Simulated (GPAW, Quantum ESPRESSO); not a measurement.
# Near-edge structure at the B K edge of Be2B (Fm-3m), part 4 of 4

Aim: the B K edge of Be2B (Fm-3m) by two routes, a Lanczos recursion (XSpectra) and a sum over empty bands (GPAW), to see which features are robust.

Quantum ESPRESSO 7.5 and GPAW 26.7.0; core-hole supercells, plane-wave PAW LDA.

So far. Step 10 (The field without a hole (GPAW)): The mesh shows no gap, so the system is treated as a metal and the core electron is put at the Fermi level (neutral cell). Step 11 (Spectrum without a core hole, B atom 1 (GPAW)): Main maxima below 24 eV (height): 0.5 eV (1.14), 6.6 eV (0.74) and 14.6 eV (2.25). 

## 13. Spectrum with XCH, B atom 1 (GPAW)

Level of this step: X-ray absorption from dipole matrix elements to empty bands, plane-wave PAW LDA (GPAW).

The holes are 5.7 Å apart. The excited electron is kept in the cell, where it fills the lowest empty states and screens the hole. After the field has converged, empty bands are computed with the density fixed and the dipole matrix elements are summed.

Contents of xas.py:

```python
import numpy as np
from ase import Atoms
from ase.parallel import parprint, paropen
from gpaw import GPAW, PW, FermiDirac, Mixer, MixerDif, setup_paths
from gpaw.test import gen
setup_paths.insert(0, '.')
gen('B', name='fch1s', xcname='LDA', corehole=(1, 0, 1), write_xml=True)
from gpaw.mpi import world
world.barrier()

atoms = Atoms('B6Be12',
    cell=[[2.335, 4.67, 2.335],
     [4.67, -2.335, -2.335],
     [-2.335, 4.67, -2.335]],
    scaled_positions=[[0, 0, 0],
     [0.5, 0.33333333, 0.16666667],
     [0, 0.66666667, 0.33333333],
     [0, 0.33333333, 0.66666667],
     [0.5, 0.66666667, 0.83333333],
     [0.5, 0, 0.5],
     [0.125, 0, 0.625],
     [0.625, 0.33333333, 0.79166667],
     [0.125, 0.66666667, 0.95833333],
     [0.125, 0.33333333, 0.29166667],
     [0.625, 0.66666667, 0.45833333],
     [0.625, 0, 0.125],
     [0.375, 0, 0.875],
     [0.875, 0.33333333, 0.04166667],
     [0.375, 0.66666667, 0.20833333],
     [0.375, 0.33333333, 0.54166667],
     [0.875, 0.66666667, 0.70833333],
     [0.875, 0, 0.375]],
    pbc=True)
atoms.calc = calc = GPAW(legacy_gpaw=True, mode=PW(500), xc='LDA', setups={0: 'fch1s'},
    kpts={'size': (5, 5, 5), 'gamma': True}, occupations=FermiDirac(0.1),
    charge=-1, mixer=Mixer(0.1, 5, 50), maxiter=150,
    convergence={'density': 0.0001}, txt='scf.txt')
energy = atoms.get_potential_energy() + calc.get_reference_energy()
ef = calc.get_fermi_level()
out = dict(energy=energy, fermi=ef, forces=atoms.get_forces().tolist())
parprint(f'all-electron energy {energy:.4f} eV, Fermi level {ef:.4f} eV')
ev = np.array([[calc.get_eigenvalues(k, s) for k in range(len(calc.get_ibz_k_points()))] for s in range(calc.get_number_of_spins())])
out['homo'], out['lumo'], out['counts'] = ev[ev < ef].max(), ev[ev > ef].min(), sorted(set((ev < ef).sum((0, 2)).tolist()))
out['filled'] = (ev[:, 0] < ef).sum(1).tolist()

from ase.units import Ha
from gpaw.xas import dipole_matrix_elements
nb = int(calc.get_number_of_electrons() / 2) + 94
top, nb = nb, nb + 8 + nb // 12
nscf = calc.fixed_density(kpts={'size': (6, 7, 7), 'gamma': True}, nbands=nb,
    convergence={'bands': top, 'eigenstates': 1e-5}, maxiter=60, txt='nscf.txt')
cell = atoms.cell.array
ops = [cell.T @ U.T @ np.linalg.inv(cell.T) for U in nscf.wfs.kd.symmetry.op_scc]
E = np.arange(-6, 34, 0.1)
fwhm = np.interp(E, [4, 25], [0.9, 3.5])
Y, X, zero, highest = 0, 0, 1e9, 1e9
for spin in range(nscf.get_number_of_spins()):
    wfs = nscf.wfs
    A = dipole_matrix_elements(wfs.setups[0])
    eps = np.zeros((wfs.kd.nibzkpts, nb))
    d = np.zeros((3, A.shape[1], wfs.kd.nibzkpts, nb), complex)
    for kpt in wfs.kpt_u:
        if kpt.s == spin and 0 in kpt.P_ani:
            eps[kpt.k] = kpt.eps_n * Ha
            d[:, :, kpt.k] = (kpt.weight * wfs.nspins / 2) ** 0.5 * np.inner(A, kpt.P_ani[0])
    world.sum(eps)
    world.sum(d)
    T = np.einsum('amkn,bmkn->abkn', d, d.conj()).real
    T = sum(np.einsum('ai,ijkn,bj->abkn', R, T, R) for R in ops) / len(ops)
    empty = eps > ef
    zero, highest = min(zero, eps[empty].min()), min(highest, eps[:, top - 1].min())
    lines = [(eps, T, empty)] if spin == 0 else lines + [(eps, T, empty)]
for eps, T, empty in lines:
    f = np.einsum('aakn->akn', T).reshape(3, -1)
    x = eps.ravel() - zero
    w = np.interp(x, E, fwhm) / 2.35482
    g = np.exp(-0.5 * ((E[:, None] - x) / w) ** 2) / (w * (2 * np.pi) ** 0.5)
    Y = Y + (f * empty.ravel()) @ g.T
    X = X + (f * ~empty.ravel()) @ g.T
out.update(E=E.round(2).tolist(), xas=Y.tolist(), xes=X.tolist(), zero=zero, valid=highest - zero, nk=len(eps), nb=nb)
for i in range(0, len(E), 10):
    parprint(f'{E[i]:7.2f}', *(f'{v:10.3e}' for v in Y[:, i]))
import json
with paropen('out.json', 'w') as f:
    json.dump(out, f)
```

Command:

```sh
> OMP_NUM_THREADS=1 mpirun -n 4 gpaw python xas.py
```

Numbers of over 12 decimals in the logs are rounded to 6 here.

The log of the run:

```text
Input parameters:
  charge: -1
  convergence: {density: 0.0001}
  kpts: {gamma: True,
         size: (5, 5, 5)}
  maxiter: 150
  mixer: {backend: pulay,
          beta: 0.1,
          method: separate,
          nmaxold: 5,
          weight: 50}
  mode: {ecut: 500.0,
         name: pw}
  occupations: {fixmagmom: False,
                name: fermi-dirac,
                width: 0.1}
  setups: {0: fch1s}

Initialize ...

[... PAW data sets ...]

Reference energy: -8489.093150  # eV

Spin-paired calculation

[... convergence settings ...]
Symmetries present (total): 4
  [... symmetry matrices ...]

125 k-points: 5 x 5 x 5 Monkhorst-Pack grid
39 k-points in the irreducible part of the Brillouin zone
       k-points in crystal coordinates                weights
   0:     0.00000000    0.00000000    0.00000000          1/125
   1:     0.00000000    0.20000000   -0.40000000          2/125
   2:     0.00000000    0.20000000   -0.20000000          4/125
   3:     0.00000000    0.20000000    0.00000000          2/125
   4:     0.00000000    0.40000000   -0.40000000          4/125
   5:     0.00000000    0.40000000   -0.20000000          4/125
   6:     0.00000000    0.40000000    0.00000000          2/125
   7:     0.00000000    0.40000000    0.20000000          2/125
   8:     0.00000000    0.40000000    0.40000000          4/125
   9:     0.20000000   -0.40000000   -0.20000000          2/125
          ...
  38:     0.40000000    0.40000000    0.40000000          4/125

Wave functions: Plane wave expansion
  Cutoff energy: 500.000 eV
  Number of coefficients (min, max): 3859, 3910
  Pulay-stress correction: 0.000000 eV/Ang^3 (de/decut=0.000000)
  Using FFTW library
  Wavefunction extrapolation:
    Improved wavefunction reuse through dual PAW basis

Occupation numbers: Fermi-Dirac:
  width: 0.1000  # eV

Eigensolver
   Davidson(niter=2)

Densities:
  Coarse grid: 30*30*30 grid
  Fine grid: 60*60*60 grid
  Total Charge: 0.000000

Density mixing:
  Method: separate
  Backend: pulay
  Linear mixing parameter: 0.1
  old densities: 5
  Width of damping distribution: 1.1
  Damping of long wavelength oscillations: 50

[... Hamiltonian set-up ...]
Number of atoms: 18
Number of atomic orbitals: 72
Number of bands in calculation: 30
Number of valence electrons: 43
Bands to converge: occupied

... initialized

Initializing position-dependent things.

Density initialized from atomic densities
Creating initial wave functions:
  30 bands from LCAO basis set

                Be
               Be    Be
             B
           Be   BB    Be
         Be    Be    Be
          B       B
           B Be    Be
               Be
                B

Atomic positions and initial magnetic moments

Positions:
   0 B      0.000000    0.000000    0.000000    ( 0.0000,  0.0000,  0.0000)
   1 B      2.335000    2.335000    0.000000    ( 0.0000,  0.0000,  0.0000)
   2 B      2.335000   -0.000000   -2.335000    ( 0.0000,  0.0000,  0.0000)
   3 B     -0.000000    2.335000   -2.335000    ( 0.0000,  0.0000,  0.0000)
   4 B      2.335000    4.670000   -2.335000    ( 0.0000,  0.0000,  0.0000)
   5 B      0.000000    4.670000    0.000000    ( 0.0000,  0.0000,  0.0000)
   6 Be    -1.167500    3.502500   -1.167500    ( 0.0000,  0.0000,  0.0000)
[...]
15 Be     1.167500    3.502500   -1.167500    ( 0.0000,  0.0000,  0.0000)
  16 Be     3.502500    5.837500   -1.167500    ( 0.0000,  0.0000,  0.0000)
  17 Be     1.167500    5.837500    1.167500    ( 0.0000,  0.0000,  0.0000)

Unit cell:
           periodic     x           y           z      points  spacing
  1. axis:    yes    2.335000    4.670000    2.335000    30     0.1797
  2. axis:    yes    4.670000   -2.335000   -2.335000    30     0.1651
  3. axis:    yes   -2.335000    4.670000   -2.335000    30     0.1579

  Lengths:   5.719559   5.719559   5.719559
  Angles:  120.000000  70.528779  99.594068

Effective grid spacing dv^(1/3) = 0.1782

iter:   1  -117.966212
iter:   2  -113.023336   -1.19  -0.76
iter:   3  -109.573352   -0.83  -0.86
iter:   4  -109.633124   -1.63  -1.12
iter:   5  -109.381582   -2.15  -1.22
iter:   6  -109.290033   -1.96  -1.39
iter:   7  -109.299577   -2.96  -1.78
iter:   8  -109.293357c  -2.57  -2.02
iter:   9  -109.286245c  -3.59  -2.38
iter:  10  -109.286122c  -4.87  -2.81
iter:  11  -109.286062c  -5.39  -2.90
iter:  12  -109.286073c  -5.82  -3.11
iter:  13  -109.286081c  -5.80  -3.41
iter:  14  -109.286072c  -6.25  -3.57
iter:  15  -109.286071c  -7.07  -3.75
iter:  16  -109.286066c  -7.07  -3.84
iter:  17  -109.286069c  -6.64  -4.10c
iter:  18  -109.286068c  -7.56c -4.21c

Converged after 18 iterations.

Dipole moment: (-0.000000, 0.000000, 0.000000) |e|*Ang

Energy contributions relative to reference atoms: (reference = -8489.093150)

Kinetic:        +57.974848
Potential:      -44.211731
External:        +0.000000
XC:            -122.326575
Entropy (-ST):   -0.146874
Local:           -0.649173
SIC:             +0.000000
--------------------------
Free energy:   -109.359505
Extrapolated:  -109.286068

Showing only first 2 kpts
 Kpt  Band  Eigenvalues  Occupancy
  0    19      5.77090    0.16414
  0    20      5.78328    0.14642
  0    21      7.78492    0.00000
  0    22      7.82770    0.00000

  1    19      4.35844    1.99998
  1    20      4.43166    1.99997
  1    21      4.71143    1.99944
[...]
Fermi level: 5.52945

No gap
No difference between direct/indirect transitions

Forces in eV/Ang:
  0 B     0.00000    0.00000    0.00000
  1 B     0.01449    0.00000   -0.01449
  2 B     0.02501    0.00000   -0.02501
  3 B    -0.02501    0.00000    0.02501
  4 B    -0.01449    0.00000    0.01449
  5 B     0.00000    0.00000   -0.00000
  6 Be   -0.29558    0.17231   -0.29558
[...]
15 Be   -0.03203   -0.05859   -0.03399
 16 Be    0.30053    0.27264   -0.21239
 17 Be    0.29558   -0.17231    0.29558
Scalar-relativistic atomic LDA calculation for B (Boron, Z=5)
Core hole in 1s state (1s occupation: 1.0)
300 radial gridpoints.
|------------------------------------------------|
|------------------------------------------------|
[... the atom generator's iteration count ...]

Energy contributions:
-------------------------
Kinetic:      +16.693400
XC:            -2.260601
Potential:    -31.255183
-------------------------
Total:        -16.822384

state      eigenvalue         ekin         rmax
-----------------------------------------------
1s^1.0 :    -8.526766    11.791826        0.204
2s^2.0 :    -0.864526     1.675176        1.279
2p^1.0 :    -0.653666     1.551222        1.105
-----------------------------------------------
(units: Bohr and Hartree)

Generating PAW setup
Kinetic energy of the core from tauc = 11.795725
Cutoffs:
rc(s)=1.200
rc(p)=1.200
rc(d)=1.200
rc(vbar)=1.080
rc(comp)=1.200
rc(nct)=1.200

Kinetic energy of the core states: 11.791826
Charge: 1.0
Core electrons: 1.0
Valence electrons: 3.0
Pseudo-core charge: 0.037612
Shape function alpha=6.944
Pseudo-electron charge 3.041132
state    eigenvalue         norm
--------------------------------
2s(2) :    -0.864526     1.030522
*s    :     0.135474
2p(1) :    -0.653666     0.942475
*p    :     0.346334
*d    :     0.000000
--------------------------------

Diagonalizing with gridspacing h=0.050

state   all-electron     PAW
-------------------------------
2s:      -0.864526    -0.865247
2p:      -0.653666    -0.654690
*d:                   -0.075592
*f:                   -0.015154
-------------------------------
all-electron energy -8598.3792 eV, Fermi level 5.5294 eV
[...]
31.00  2.157e-04  2.164e-04  2.157e-04
  32.00  2.743e-04  2.732e-04  2.743e-04
  33.00  3.063e-04  3.041e-04  3.063e-04
```

The B K spectrum, B atom 1, excited-electron core hole (neutral cell) (energy from the lowest empty level; intensity scaled to a mean of 1 over the first 20 eV):

```csv
E (eV),intensity
-2.0,0.00
-0.5,0.12
1.0,0.62
2.5,0.09
4.0,0.10
5.5,1.13
7.0,1.01
8.5,1.53
10.0,2.00
11.5,1.83
13.0,1.73
14.5,1.26
16.0,0.73
17.5,0.52
19.0,0.49
20.5,0.37
22.0,0.33
23.5,0.51
25.0,0.58
26.5,0.49
28.0,0.36
29.5,0.32
```

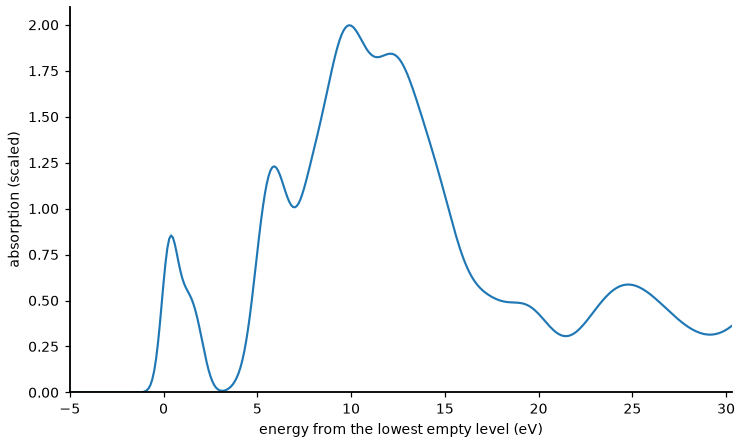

The B K edge, B atom 1, excited-electron core hole (neutral cell): main maxima at 0.4, 5.9 and 9.9 eV.

Main maxima below 24 eV (height): 0.4 eV (0.85), 5.9 eV (1.23) and 9.9 eV (2.00). 

The total-energy difference is 189.08 eV. With the free-atom term of -5.56 eV for this edge, the photon energy is 183.52 eV.

## 14. The two programs side by side

The line shapes differ (Lorentzian half width 0.4 eV up to 4 eV, rising linearly to 1.75 eV at 25 eV (not a setting of the program: the run's 0.4 eV curve was folded afterwards with a further Lorentzian above 4 eV), against Gaussian full width 0.9 eV up to 4 eV, rising linearly to 3.5 eV at 25 eV), so both get a further Gaussian of 1.5 eV full width before they are compared; the Lorentzian tails remain.

```csv
E (eV),XSpectra,GPAW
-2.00,0.07,0.00
-1.25,0.14,0.05
-0.50,0.30,0.27
0.25,0.50,0.56
1.00,0.54,0.59
1.75,0.43,0.39
2.50,0.30,0.17
3.25,0.26,0.08
4.00,0.40,0.22
4.75,0.68,0.58
5.50,0.98,0.97
6.25,1.11,1.11
7.00,1.17,1.11
7.75,1.31,1.26
8.50,1.50,1.53
9.25,1.68,1.80
10.00,1.77,1.92
10.75,1.75,1.89
11.50,1.70,1.84
12.25,1.65,1.80
13.00,1.54,1.69
13.75,1.38,1.50
14.50,1.20,1.25
15.25,1.01,0.99
16.00,0.84,0.76
16.75,0.72,0.61
17.50,0.63,0.53
18.25,0.58,0.50
19.00,0.56,0.48
19.75,0.52,0.44
20.50,0.46,0.38
21.25,0.43,0.34
22.00,0.44,0.35
22.75,0.48,0.42
23.50,0.52,0.50
24.25,0.54,0.56
25.00,0.54,0.57
25.75,0.52,0.54
26.50,0.49,0.48
27.25,0.45,0.42
28.00,0.43,0.36
28.75,0.42,0.33
29.50,0.42,0.33
30.25,0.45,0.34
```

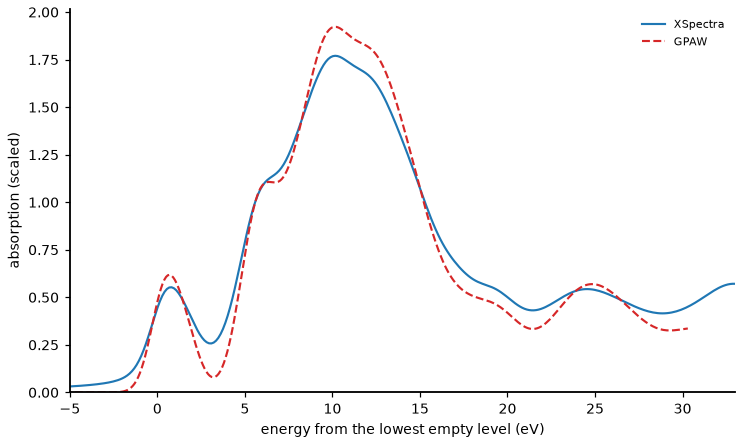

XSpectra and GPAW after a common extra broadening.

```csv
,XSpectra,GPAW
k mesh of the spectrum,6×6×6,6×7×7
cutoff (eV),776,500
"highest intensity below 16 eV after the common broadening, eV (height)",10.2 (1.77),10.2 (1.92)
"zero, corrected photon energy (eV)",183.5,183.5
"core time, hole field and spectrum",31 min,-
```

## 15. With and without the hole

XSpectra's curves. Both curves are counted from their own zero, so only the shift of weight within the empty states shows.

```csv
E (eV),no hole,XCH
-2.0,0.05,0.04
-1.0,0.11,0.10
0.0,0.58,0.47
1.0,0.75,0.53
2.0,0.44,0.33
3.0,0.16,0.14
4.0,0.14,0.23
5.0,0.33,0.71
6.0,0.55,1.14
7.0,0.67,0.97
8.0,0.62,1.30
9.0,0.83,1.63
10.0,1.02,1.98
11.0,1.23,1.66
12.0,1.38,1.86
13.0,1.49,1.73
14.0,2.21,1.42
15.0,2.27,1.21
16.0,1.77,0.63
17.0,1.31,0.76
18.0,0.81,0.38
19.0,0.73,0.70
20.0,1.19,0.47
21.0,0.40,0.24
22.0,0.38,0.29
23.0,0.52,0.53
24.0,0.82,0.72
25.0,0.93,0.69
26.0,0.93,0.56
27.0,0.66,0.48
28.0,0.51,0.35
29.0,0.40,0.30
30.0,0.36,0.37
31.0,0.43,0.45
32.0,0.65,0.70
```

With each curve scaled to its own mean, the area from −2 to 6 eV with the hole is 3.1 against 2.8, and the centre of weight from −1 to 20 eV moves by -1.4 eV; the shape changes all the same, by 50 % r.m.s.

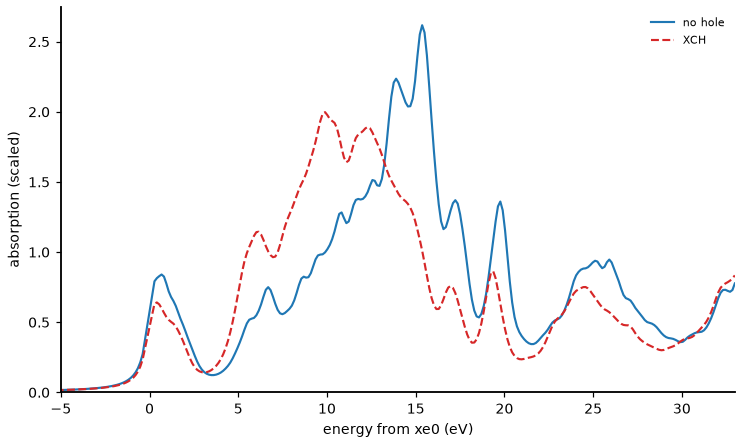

The B K edge with and without the core hole, each from its own zero; the highest intensity below 16 eV lies at 9.9 eV with the hole.

## 16. Outcome

```yaml
absorber_and_edge: B K, atom 1 of the ground-state input (counted from 1)
surroundings: 8 Be at 2.02 Å (cubic, site symmetry m-3m)
highest_intensity_below_16_ev_xspectra_narrow_line: 9.9 eV above the zero, height 2.00
photon_energy_of_the_zero_with_the_added_terms: 183.5 eV (raw 189.1 eV; LDA puts this hole about 2 eV below PBE, itself good to a few eV)
```

What this shows: The two programs agree closely: 9 % r.m.s. remains over the first 14 eV after a relative shift of 0.2 eV, and their photon-energy zeros differ by 0.0 eV. In XSpectra the B K edge of atom 1, with 8 Be at 2.02 Å (cubic, site symmetry m-3m), has its highest intensity of the first 16 eV at 9.9 eV above the zero, near 193 eV in photon energy (LDA puts this hole about 2 eV below PBE, itself good to a few eV), 2.0 times the mean level of the first 20 eV (Lorentzian half width 0.4 eV). In XSpectra: With each curve scaled to its own mean, the area from −2 to 6 eV with the hole is 3.1 against 2.8, and the centre of weight from −1 to 20 eV moves by -1.4 eV; the shape changes all the same, by 50 % r.m.s. In GPAW: With each curve scaled to its own mean, the area from −2 to 6 eV with the hole is 3.0 against 2.9, and the centre of weight from −1 to 20 eV moves by -1.3 eV; the shape changes all the same, by 50 % r.m.s. 3 further runs of this session are left out of this account as redundant. The holes are only 5.7 Å apart, so the shape is probably not converged with cell size; no larger cell was run here. The structure is a published determination, not relaxed.

[Banner, clock and machine lines of the logs are left out without a mark of their own.]

[Logs are printed without paths, hosts, clocks, repeated set-up lines and the standing remarks that a program may print on its own settings, such as how far it seeks lower states.]

[Hosts, paths, dates, database ids (printed as entryN), source tags and the programs' standing remarks are cut or masked in the printed files.]

[Lists of maxima count a maximum above −3 eV only where it reaches 4 % of the highest in the window and stands out from its surroundings by 2 % of it (1.5 % where it reaches 55 %); shoulders and weaker maxima are passed over, and of the rest the first, up to two pre-edge ones and the few strongest are named.]
